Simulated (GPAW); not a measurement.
Consider Al (Aluminum, Fm-3m).

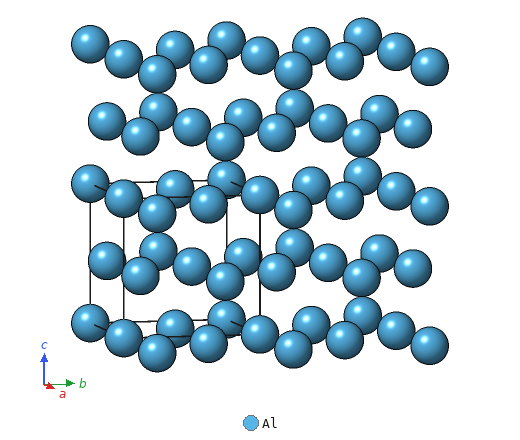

The structure (aluminium blue). 2×2×2 conventional cells are drawn. Some periodic images of atoms are drawn too.

```xyz
1
Lattice="0.0000 2.0248 2.0248 2.0248 0.0000 2.0248 2.0248 2.0248 0.0000" Properties=species:S:1:pos:R:3 pbc="T T T"
Al    0.0000    0.0000    0.0000
```

Absorber: atom 1, with 12 Al at 2.86 Å (cuboctahedral, site symmetry m-3m). Method: GPAW, PBE, excited-electron core hole (neutral cell), 8-atom cell with 5.7 Å between holes, 7×7×7 k points, dipole transitions, Gaussian full width 0.9 eV up to 4 eV, rising linearly to 3.5 eV at 25 eV.

Question: Predict the near-edge structure at the Al K edge.

Main maxima up to 24 eV above the zero (height): 2.8 eV (1.12), 4.3 eV (1.60) and 11.8 eV (1.21). A K edge sees empty p states on the absorber. The total-energy difference is 1570.97 eV. One term is added: -13.99 eV, since the hole is spin-paired here and a spin-polarised one costs that much less in the free atom (computed apart). The photon energy is then 1556.98 eV. The tabulated edge of the element is 1559 eV. The functional leaves an error of a few eV in such absolute values.

The Al K spectrum (energy from the lowest empty level; intensity scaled to a mean of 1 over the first 20 eV):

```tsv
E (eV)	intensity
-2.0	0.00
-0.5	0.08
1.0	0.88
2.5	1.10
4.0	1.48
5.5	1.33
7.0	0.99
8.5	0.92
10.0	0.95
11.5	1.20
13.0	1.08
14.5	1.01
16.0	0.88
17.5	0.80
19.0	0.70
20.5	0.64
22.0	0.51
23.5	0.37
25.0	0.26
26.5	0.24
28.0	0.36
```

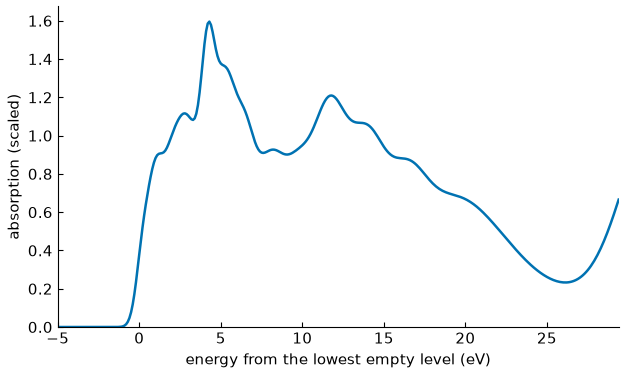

The Al K edge.

The holes are only 5.7 Å apart, so the shape is probably not converged with cell size; no larger cell was run here. The structure is a published determination, not relaxed.

Wall times of the underlying runs (GPAW, PBE, Al, cutoff 430 eV), all on 4 MPI ranks of Arm Neoverse V1, shared host:

| run | atoms | k-mesh | spectrum's k-mesh | empty bands | core hole | wall time |
| --- | --- | --- | --- | --- | --- | --- |
| SCF | 1 | 10×10×10 | – | – | – | 3.4 s |
| core-level spectrum | 8 | 5×5×5 | 7×7×7 | 82 | XCH | 30 s |

[Banner, clock and machine lines of the logs are left out without a mark of their own.]

[Logs are printed without paths, hosts, clocks, repeated set-up lines and the standing remarks that a program may print on its own settings, such as how far it seeks lower states.]

[Hosts, paths, dates, database ids (printed as entryN), source tags and the programs' standing remarks are cut or masked in the printed files.]

[Lists of maxima count a maximum above −3 eV only where it reaches 4 % of the highest in the window and stands out from its surroundings by 2 % of it (1.5 % where it reaches 55 %); shoulders and weaker maxima are passed over, and of the rest the first, up to two pre-edge ones and the few strongest are named.]
